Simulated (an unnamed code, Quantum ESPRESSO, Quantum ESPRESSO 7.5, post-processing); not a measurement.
**Charging Rh(111), 5 layers**

Wanted: the capacitance of Rh(111), 5 layers by the effective screening medium.

Program: Quantum ESPRESSO 7.5. Level of theory: plane-wave DFT, PBE, GBRV ultrasoft pseudopotentials (geometry by the unnamed code with PAW datasets; geometry under PBE). Results are calculated unless marked as measured.

The experiments to compare with:

For Rh (clean (111) face), “Anisotropic work function of elemental crystals” (2019, arxiv:1902.07811) quotes earlier work: work function (clean (111) face) 5.46 eV.

Most raw output is cut from this account.

### 1. The starting structure

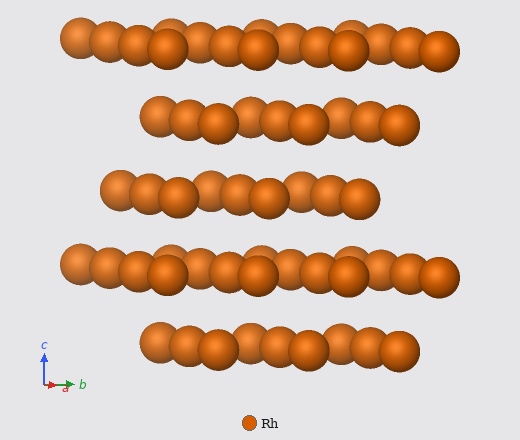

The starting structure, seen from the side, with the c axis up (rhodium orange). 3×3×1 cells are drawn. Some periodic images of atoms are drawn too.

The cell holds 5 atoms: 5 Rh. Cell: a = 2.687 Å, b = 2.687 Å, c = 23.776 Å, α = 90.0°, β = 90.0°, γ = 60.0°. It derives from Rh. Vacuum lies along c.

Structure file:

```cif
data_structure
_symmetry_space_group_name_H-M 'P 1'
_symmetry_Int_Tables_number 1
_cell_length_a 2.6870
_cell_length_b 2.6870
_cell_length_c 23.7757
_cell_angle_alpha 90.000
_cell_angle_beta 90.000
_cell_angle_gamma 60.000
_cell_volume 148.66
loop_
_atom_site_label
_atom_site_type_symbol
_atom_site_fract_x
_atom_site_fract_y
_atom_site_fract_z
_atom_site_occupancy
Rh1 Rh 0.66667 0.66667 0.31545 1
Rh2 Rh 0.00000 0.00000 0.40772 1
Rh3 Rh 0.33333 0.33333 0.50000 1
Rh4 Rh 0.66667 0.66667 0.59228 1
Rh5 Rh 0.00000 0.00000 0.68455 1
```

### 2. Geometry from the unnamed code

The geometry comes first, from a plane-wave PAW code, so that the later runs on this slab share one structure.

Contents of input.yaml:

```yaml
crystal:
  lattice:
    - [2.6870057685, 0.0, 0.0]
    - [1.3435028843, 2.3270152556, 0.0]
    - [0.0, 0.0, 23.7757240917]
  atoms:
    - { symbol: Rh, position: [0.6666666667, 0.6666666667, 0.315447806] }
    - { symbol: Rh, position: [0.0, 0.0, 0.407723903] }
    - { symbol: Rh, position: [0.3333333333, 0.3333333333, 0.5] }
    - { symbol: Rh, position: [0.6666666667, 0.6666666667, 0.592276097] }
    - { symbol: Rh, position: [0.0, 0.0, 0.684552194] }
kpoints:
  mp_grid: { grid: [12, 12, 1] }
hamiltonian:
  xc: pbe
scf:
  occupations: { method: fermi_dirac, width: 0.1 }
  convergence: { dr2_threshold: 1.0e-08 }
efield:
  axis: 3
  dipole_correction: true
  ramp_position: 0.97
  ramp_width: 0.04
relax:
  f_tol: 0.01
  constraints: [{ sites: [0, 1, 2] }]
output:
  write_potential: true
  write_density: true
  volumetric_format: npy
```

The run is started by

```console
> dft run input.yaml --threads 4 --pin off --max-ram 8192MiB --backend cpu --events-out ev --progress --plain --runs-dir out
```

It took 9.3 s on 4 threads of Arm Neoverse V2, shared host; peak memory 0.45 GiB.

Relaxation path:

```csv
step,energy less that of the first step (eV),largest force component (eV/Å)
1,0.0000,0.2238
2,-0.0022,0.0571
3,-0.0025,0.0011
```

Forces are held to the 6 operations that the run works with; a distortion that breaks them can't arise in this run.

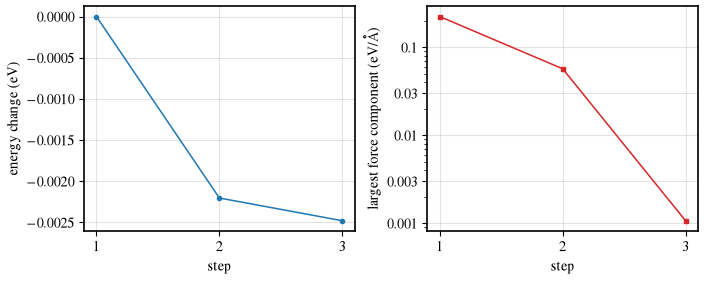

Energy and largest force along the relaxation.

The atoms that moved most (Å):

```csv
atom,dx,dy,dz,length
Rh4,0.000,0.000,0.026,0.026
Rh5,0.000,0.000,0.016,0.016
```

Final coordinates:

```cif
data_structure
_symmetry_space_group_name_H-M 'P 1'
_symmetry_Int_Tables_number 1
_cell_length_a 2.6870
_cell_length_b 2.6870
_cell_length_c 23.7757
_cell_angle_alpha 90.000
_cell_angle_beta 90.000
_cell_angle_gamma 60.000
_cell_volume 148.66
loop_
_atom_site_label
_atom_site_type_symbol
_atom_site_fract_x
_atom_site_fract_y
_atom_site_fract_z
_atom_site_occupancy
Rh1 Rh 0.66667 0.66667 0.31545 1
Rh2 Rh 0.00000 0.00000 0.40772 1
Rh3 Rh 0.33333 0.33333 0.50000 1
Rh4 Rh 0.66667 0.66667 0.59336 1
Rh5 Rh 0.00000 0.00000 0.68524 1
```

 Held were the atoms numbered 1, 2 and 3; the forces quoted are those on the free ones.

Read from the output:

| Quantity | Value |
| --- | --- |
| free energy | -32012.9630 eV |
| energy at zero smearing | -32012.8355 eV |
| smearing term TS | 0.2549 eV |
| Fermi energy | 7.586 eV |
| symmetry operations | 6 |
| work function of the upper face | 5.164 eV |
| work function of the lower face | 5.157 eV |
| dipole along the normal | -2.28e-4 e·Å |

### 3. SCF with pw.x: charge -0.0188 e

ESM with bc3 puts vacuum below and a metal electrode at the cell's upper end, z = c/2, which holds the counter charge and sets the zero of potential. tot_charge counts missing electrons, so a negative value adds electrons. The energies and forces that the log prints for charged cells are not used here.

Level of this step: plane-wave DFT, PBE, GBRV ultrasoft pseudopotentials (Quantum ESPRESSO 7.5).

Contents of q0.in:

```
&control
  prefix = 'q0'
  outdir = './out'
  pseudo_dir = './pseudo'
  calculation = 'scf'
  tprnfor = .true.
/
&system
  ibrav = 0
  nat = 5
  ntyp = 1
  ecutwfc = 40
  ecutrho = 200
  occupations = 'smearing'
  smearing = 'mv'
  degauss = 0.02
  assume_isolated = 'esm'
  esm_bc = 'bc3'
  tot_charge = -0.0188
/
&electrons
  conv_thr = 1e-08
  mixing_beta = 0.4
  electron_maxstep = 120
  mixing_mode = 'local-TF'
/
ATOMIC_SPECIES
  Rh  102.9055  rh_pbe_v1.4.uspp.F.UPF
CELL_PARAMETERS angstrom
  2.68700576847903 -0.00000000002887 0.00000000000000
  1.34350288426451 2.32701525560373 0.00000000000000
  0.00000000000000 0.00000000000000 23.77572409170000
ATOMIC_POSITIONS crystal
  Rh  0.666666666667 0.666666666667 -0.121807153300
  Rh  0.000000000000 0.000000000000 -0.029531056300
  Rh  0.333333333333 0.333333333333 0.062745040700
  Rh  0.666666666667 0.666666666667 0.156102988297
  Rh  -0.000000000000 0.000000000000 0.247986275687
K_POINTS automatic
  12 12 1 0 0 0
```

The run is started by

```console
> OMP_NUM_THREADS=1 mpirun -n 4 pw.x -nk 4 -in q0.in > q0.out
```

Numbers from this step:

| Item | Value |
| --- | --- |
| Fermi energy | -2.850 eV |
| vacuum line at the lower end of the cell, over the Fermi level | 5.168 eV |
| slope of the potential above | -0.5440 eV/Å |
| vacuum line at the upper end of the cell, over the Fermi level | 2.851 eV |

The potential energy, planar mean oscillates, so the rows of the table below give means over windows of 2.2 Å about each position, cut where the curve ends. Its maxima inside the range that stand out by 2 % of the span (Å: eV): -1.8: -0.659, 0.4: -0.887, 2.6: -0.630, 4.8: -0.716, 8.2: 4.67. Its minima: -2.9: -18.9, -0.7: -19.1, 1.5: -19.1, 3.7: -19.1, 5.9: -18.8.

Electrostatic potential energy of an electron; zero at the Fermi level. Table of potential energy, planar mean by z; means over each step:

```csv
z (Å),"potential energy, planar mean (eV)"
-10.79,5.17
-8.59,5.17
-6.39,5.15
-4.19,-0.479
-1.99,-9.82
0.21,-10.0
2.41,-9.76
4.61,-9.96
6.81,-4.53
9.01,4.34
11.21,3.36
```

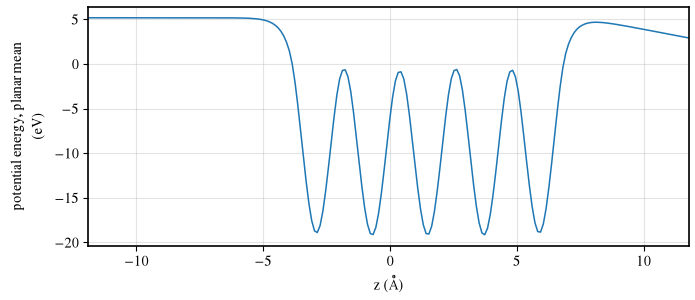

Potential energy, planar mean against z.

The run needed 46 iterations to bring the estimated error under 1e-08 Ry.

Inside the slab this potential holds the local part of the pseudopotentials, which can be repulsive at the nuclei; only its value in the vacuum has a meaning of its own.

Gauss's law asks for a slope of 180.95 q/A = -0.544 eV/Å in the gap; the run gives -0.544.

### 4. Ground state: charge -0.0094 e

The charge is stepped; where the run before has converged, its density is the start.

q1.in, as its differences from the input of step 3:

```diff
@@ -1,3 +1,3 @@
 &control
-  prefix = 'q0'
+  prefix = 'q1'
   outdir = './out'
@@ -18,3 +18,3 @@
   esm_bc = 'bc3'
-  tot_charge = -0.0188
+  tot_charge = -0.0094
 /
@@ -25,2 +25,3 @@
   mixing_mode = 'local-TF'
+  startingpot = 'file'
 /
```

The run is started by

```console
> cp -r out/q0.save out/q1.save
> OMP_NUM_THREADS=1 mpirun -n 4 pw.x -nk 4 -in q1.in > q1.out
```

This step gave:

* Fermi energy: -4.003 eV
* vacuum line at the lower end of the cell, over the Fermi level: 5.162 eV
* slope of the potential above: -0.2720 eV/Å
* vacuum line at the upper end of the cell, over the Fermi level: 4.004 eV

The electrode's potential over the Fermi level goes from 2.851 to 4.004 eV, the far face's from 5.168 to 5.162 eV.

### 5. Ground state

q2.in, as its differences from the input of step 4:

```diff
@@ -1,3 +1,3 @@
 &control
-  prefix = 'q1'
+  prefix = 'q2'
   outdir = './out'
@@ -18,3 +18,3 @@
   esm_bc = 'bc3'
-  tot_charge = -0.0094
+  tot_charge = 0.0
 /
```

The run is started by

```console
> cp -r out/q1.save out/q2.save
> OMP_NUM_THREADS=1 mpirun -n 4 pw.x -nk 4 -in q2.in > q2.out
```

This step gave:

| Item | Value |
| --- | --- |
| Fermi energy | -5.173 eV |
| vacuum line at the lower end of the cell, over the Fermi level | 5.165 eV |
| slope of the potential above | 1.37e-4 eV/Å |
| vacuum line at the upper end of the cell, over the Fermi level | 5.173 eV |

The run needed 27 iterations to bring the estimated error under 1e-08 Ry.

The electrode's potential over the Fermi level goes from 4.004 to 5.173 eV, the far face's from 5.162 to 5.165 eV.

### 6. Self-consistent run: charge 0.0094 e

q3.in, as its differences from the input of step 5:

```diff
@@ -1,3 +1,3 @@
 &control
-  prefix = 'q2'
+  prefix = 'q3'
   outdir = './out'
@@ -18,3 +18,3 @@
   esm_bc = 'bc3'
-  tot_charge = 0.0
+  tot_charge = 0.0094
 /
```

The run is started by

```console
> cp -r out/q2.save out/q3.save
> OMP_NUM_THREADS=1 mpirun -n 4 pw.x -nk 4 -in q3.in > q3.out
```

Read from the output:

- Fermi energy: -6.358 eV
- vacuum line at the lower end of the cell, over the Fermi level: 5.162 eV
- slope of the potential above: 0.2723 eV/Å
- vacuum line at the upper end of the cell, over the Fermi level: 6.358 eV

The electrode's potential over the Fermi level goes from 5.173 to 6.358 eV, the far face's from 5.165 to 5.162 eV.

### 7. Self-consistent run: charge 0.0188 e

q4.in, as its differences from the input of step 6:

```diff
@@ -1,3 +1,3 @@
 &control
-  prefix = 'q3'
+  prefix = 'q4'
   outdir = './out'
@@ -18,3 +18,3 @@
   esm_bc = 'bc3'
-  tot_charge = 0.0094
+  tot_charge = 0.0188
 /
```

The run is started by

```console
> cp -r out/q3.save out/q4.save
> OMP_NUM_THREADS=1 mpirun -n 4 pw.x -nk 4 -in q4.in > q4.out
```

Read from the output:

| Quantity | Value |
| --- | --- |
| Fermi energy | -7.555 eV |
| vacuum line at the lower end of the cell, over the Fermi level | 5.160 eV |
| slope of the potential above | 0.5445 eV/Å |
| vacuum line at the upper end of the cell, over the Fermi level | 7.554 eV |

The electrode's potential over the Fermi level goes from 6.358 to 7.554 eV, the far face's from 5.162 to 5.160 eV.

### 8. SCF with pw.x: charge 0.0375 e

q5.in, as its differences from the input of step 7:

```diff
@@ -1,3 +1,3 @@
 &control
-  prefix = 'q4'
+  prefix = 'q5'
   outdir = './out'
@@ -18,3 +18,3 @@
   esm_bc = 'bc3'
-  tot_charge = 0.0188
+  tot_charge = 0.0375
 /
```

The run is started by

```console
> cp -r out/q4.save out/q5.save
> OMP_NUM_THREADS=1 mpirun -n 4 pw.x -nk 4 -in q5.in > q5.out
```

Numbers from this step:

* Fermi energy: -9.967 eV
* vacuum line at the lower end of the cell, over the Fermi level: 5.174 eV
* slope of the potential above: 1.086 eV/Å
* vacuum line at the upper end of the cell, over the Fermi level: 9.964 eV

The electrode's potential over the Fermi level goes from 7.554 to 9.964 eV, the far face's from 5.160 to 5.174 eV.

Gauss's law asks for a slope of 180.95 q/A = 1.085 eV/Å in the gap; the run gives 1.086.

Each curve counts from the Fermi level of its own run.

The potential energy (potential at -0.0188 e) oscillates, so the rows of the table below give means over windows of 2.2 Å about each position, cut where the curve ends. Its maxima inside the range that stand out by 2 % of the span (Å: eV): -1.8: -0.659, 0.4: -0.887, 2.6: -0.630, 4.8: -0.716, 8.2: 4.67. Its minima: -2.9: -18.9, -0.7: -19.1, 1.5: -19.1, 3.7: -19.1, 5.9: -18.8.

The runs together. Potential energy against z; means over each step:

```csv
z (Å),potential at -0.0188 e (eV),potential at -0.0094 e (eV),potential at 0 e (eV),potential at 0.0094 e (eV),potential at 0.0188 e (eV),potential at 0.0375 e (eV)
-10.79,5.17,5.16,5.16,5.16,5.16,5.17
-8.59,5.17,5.16,5.16,5.16,5.16,5.17
-6.39,5.15,5.14,5.15,5.14,5.14,5.15
-4.19,-0.479,-0.484,-0.482,-0.485,-0.487,-0.473
-1.99,-9.82,-9.83,-9.83,-9.83,-9.83,-9.82
0.21,-10.0,-10.0,-10.0,-10.0,-10.0,-10.0
2.41,-9.76,-9.76,-9.76,-9.76,-9.76,-9.76
4.61,-9.96,-9.96,-9.96,-9.96,-9.96,-9.96
6.81,-4.53,-4.51,-4.49,-4.47,-4.45,-4.39
9.01,4.34,4.72,5.12,5.53,5.95,6.81
11.21,3.36,4.26,5.17,6.10,7.04,8.94
```

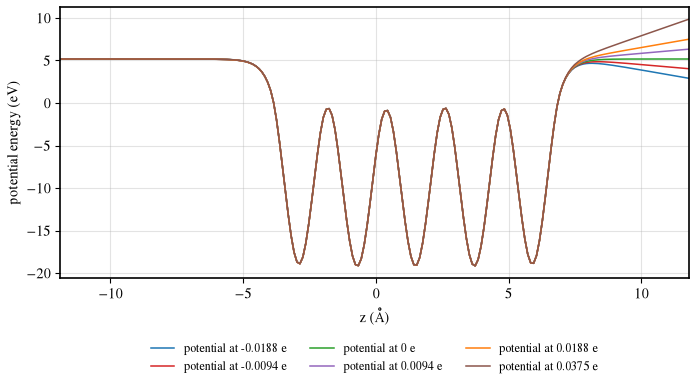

Potential energy, plotted against z.

### 9. Potential against charge, and the capacitance

This step gave:

* mean capacitance (straight-line fit): 2.027 μF/cm²
* effective gap ε₀/C: 4.368 Å

Electrode's potential less the Fermi level against charge of the slab:

```csv
charge of the slab (1e13 e/cm²),electrode's potential less the Fermi level (eV)
-3.01,2.85
-1.50,4.00
0.00,5.17
1.50,6.36
3.01,7.55
6.00,9.96
```

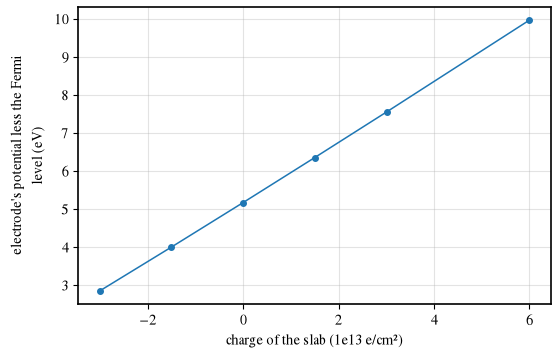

Electrode's potential less the Fermi level against charge of the slab.

Differential capacitance against charge of the slab:

```csv
charge of the slab (1e13 e/cm²),differential capacitance (μF/cm²)
-2.26,2.09
-0.75,2.06
0.75,2.03
2.26,2.01
4.50,1.99
```

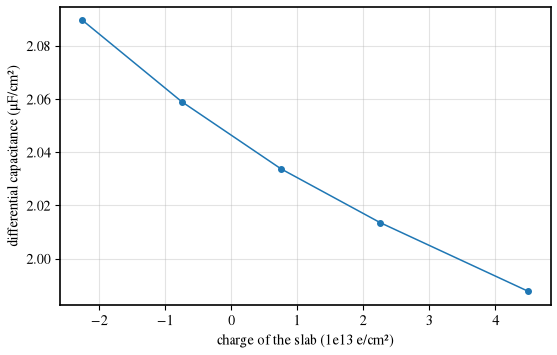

Differential capacitance, plotted against charge of the slab.

### 10. Self-consistent run: constant Fermi level -5.0 eV

GC-SCF turns the question round: the Fermi level is set (gcscf_mu, against the electrode) and the charge is found.

mu0.in, as its differences from the input of step 8:

```diff
@@ -1,3 +1,3 @@
 &control
-  prefix = 'q5'
+  prefix = 'mu0'
   outdir = './out'
@@ -18,10 +18,14 @@
   esm_bc = 'bc3'
-  tot_charge = 0.0375
+  lgcscf = .true.
+  gcscf_mu = -5.0
+  gcscf_conv_thr = 0.001
 /
 &electrons
-  conv_thr = 1e-08
-  mixing_beta = 0.4
-  electron_maxstep = 120
-  mixing_mode = 'local-TF'
-  startingpot = 'file'
+  conv_thr = 1e-09
+  mixing_beta = 0.2
+  electron_maxstep = 160
+  mixing_mode = 'TF'
+  diagonalization = 'rmm-davidson'
+  diago_rmm_conv = .false.
+  diago_full_acc = .true.
 /
```

The run is started by

```console
> OMP_NUM_THREADS=1 mpirun -n 4 pw.x -nk 4 -in mu0.in > mu0.out
```

Read from the output:

* Fermi energy: -5.000 eV
* charge found by GC-SCF: -0.001370 e
* vacuum line at the lower end of the cell, over the Fermi level: 5.169 eV
* slope of the potential above: -0.03953 eV/Å
* vacuum line at the upper end of the cell, over the Fermi level: 5.000 eV

The potential energy, planar mean oscillates, so the rows of the table below give means over windows of 2.2 Å about each position, cut where the curve ends. Its maxima inside the range that stand out by 2 % of the span (Å: eV): -1.8: -0.657, 0.4: -0.886, 2.6: -0.631, 4.8: -0.716. Its minima: -2.9: -18.9, -0.7: -19.1, 1.5: -19.1, 3.7: -19.1, 5.9: -18.9.

Electrostatic potential energy of an electron; zero at the Fermi level. Potential energy, planar mean against z; means over each step:

```csv
z (Å),"potential energy, planar mean (eV)"
-10.79,5.17
-8.59,5.17
-6.39,5.15
-4.19,-0.477
-1.99,-9.82
0.21,-10.0
2.41,-9.76
4.61,-9.96
6.81,-4.50
9.01,5.06
11.21,5.04
```

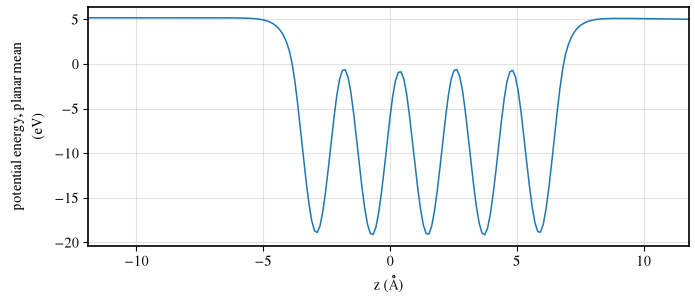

Potential energy, planar mean against z.

Gauss's law asks for a slope of 180.95 q/A = -0.040 eV/Å in the gap; the run gives -0.040.

### 11. Self-consistent run: constant Fermi level -6.0 eV

mu1.in, as its differences from the input of step 10:

```diff
@@ -1,3 +1,3 @@
 &control
-  prefix = 'mu0'
+  prefix = 'mu1'
   outdir = './out'
@@ -19,3 +19,3 @@
   lgcscf = .true.
-  gcscf_mu = -5.0
+  gcscf_mu = -6.0
   gcscf_conv_thr = 0.001
```

The run is started by

```console
> OMP_NUM_THREADS=1 mpirun -n 4 pw.x -nk 4 -in mu1.in > mu1.out
```

Read from the output:

| Item | Value |
| --- | --- |
| Fermi energy | -6 eV |
| charge found by GC-SCF | 0.006590 e |
| vacuum line at the lower end of the cell, over the Fermi level | 5.145 eV |
| slope of the potential above | 0.1910 eV/Å |
| vacuum line at the upper end of the cell, over the Fermi level | 6.000 eV |

Gauss's law asks for a slope of 180.95 q/A = 0.191 eV/Å in the gap; the run gives 0.191.

(Part 1 of 2 ends here.)

[Logs are printed without paths, hosts, clocks, repeated set-up lines and the standing remarks that a program may print on its own settings, such as how far it seeks lower states.]

[Hosts, paths, dates, database ids (printed as entryN), source tags and the programs' standing remarks are cut or masked in the printed files.]

[Maps of the electrostatic potential energy from the unnamed code leave out the sawtooth potential of an applied field or a dipole correction, so their vacuum need not be flat; planar profiles and work functions include it.]
